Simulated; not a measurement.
# GaN (Fm-3m): comparison of functionals at one structure

A script is to give a comparison of functionals at one structure; the system is GaN (Fm-3m).

Program: an electronic-structure code, driven from Python. The levels of theory stand in the script. These are calculated values, not measurements.

## (1) The structure

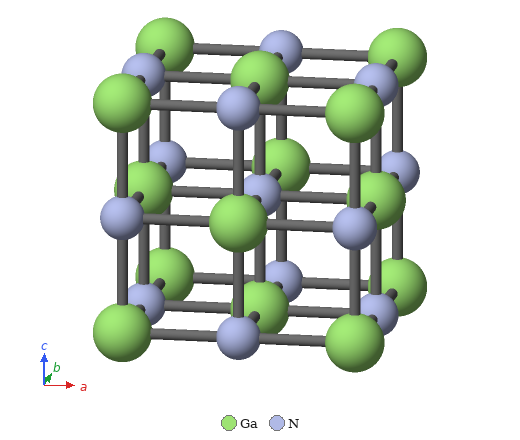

The structure that the script starts from, seen slightly off an axis (gallium green, nitrogen light blue). The cell is the conventional one. Atoms on cell faces are repeated.

The script holds or builds the structure itself.

## (2) The script

Contents of xc.py:

```python
# -*- coding: utf-8 -*-
'''One structure of GaN under several functionals.'''

import dft as az
from tabulate import tabulate

MESH = (8, 8, 8)
OCCUPATIONS = 'fixed'


def main():
    cell = (
        az.Lattice.from_parameters(3.019678, 3.019678, 3.019678, alpha=60.0, beta=60.0, gamma=60.0)
        .atom('Ga', [0.0, 0.0, 0.0])
        .atom('N', [0.5, 0.5, 0.5])
    )

    model = (
        cell.calculation()
        .pseudopotentials('paw')
        .kpoints(*MESH, center='gamma')  # sampling of the Brillouin zone
        .occupations(OCCUPATIONS)
        .stress()
    )

    rows = []
    for value in ['blyp', 'lda', 'pbesol']:
        report = model.functional(value).run(threads=1, backend='cpu').report
        rows.append((value, report['free_energy_ev'] / len(report['lattice']['sites']), report['n_iterations'], sum(report['stress_gpa'][i][i] for i in range(3)) / 3, report['n_kpoints']))

    print(tabulate(rows, headers=['functional', 'F/atom (eV)', 'iterations', 'P (GPa)', 'k-points'], floatfmt='.4f', tablefmt='simple'))


if __name__ == '__main__':
    main()
```

## (3) The run

Launch:

```console
$ python xc.py
```

The log of the run:

```text
DeckWarning: basis.ecutwfc = 420 eV, auto-derived from the records' recommended cutoffs: set by Ga (normal level)
functional      F/atom (eV)    iterations    P (GPa)    k-points
------------  -------------  ------------  ---------  ----------
blyp             -2088.9392             6     7.6733          29
lda              -2040.5784             6   -13.7196          29
pbesol           -2060.9859             6    -7.7425          29
```

(Warnings from the package without file and line.)

It took 2.4 s on 1 thread of Arm Neoverse V2, shared host; peak memory 0.33 GiB.

## (4) What each run gave

The 3 runs, in the order started:

```csv
run,functional,energy (eV/atom),pressure (GPa),gap on the mesh (eV),SCF cycles,CPU time (s)
1,blyp,-2088.9392,7.67,0.30,6,0.6
2,lda,-2040.5784,-13.72,0.22,6,0.52
3,pbesol,-2060.9859,-7.74,0.35,6,0.56
```

Totals hang on method, basis and potentials, so only like runs compare.

## (5) What came out

| quantity | value |
| --- | --- |
| runs compared | 3 |
| pressure at this cell | -13.7 (lda) to 7.7 GPa (blyp) |
| gap on the mesh | 0.22 (lda) to 0.35 eV (pbesol) |

In words: From lowest to highest: LDA (-13.7 GPa), PBEsol (-7.7 GPa) and BLYP (7.7 GPa). At a fixed cell a lower pressure usually means a smaller equilibrium volume, so LDA prefers the smallest cell and BLYP the largest. Gaps by band count in the reports: BLYP 0.30 eV, LDA 0.22 eV and PBEsol 0.35 eV. Reading the output:
- Pressure is positive in compression.
- This cell is a computed structure, which may not be the phase found in nature.
- Total energies of different functionals can't be compared; pressures, moments and gaps at this one structure can.
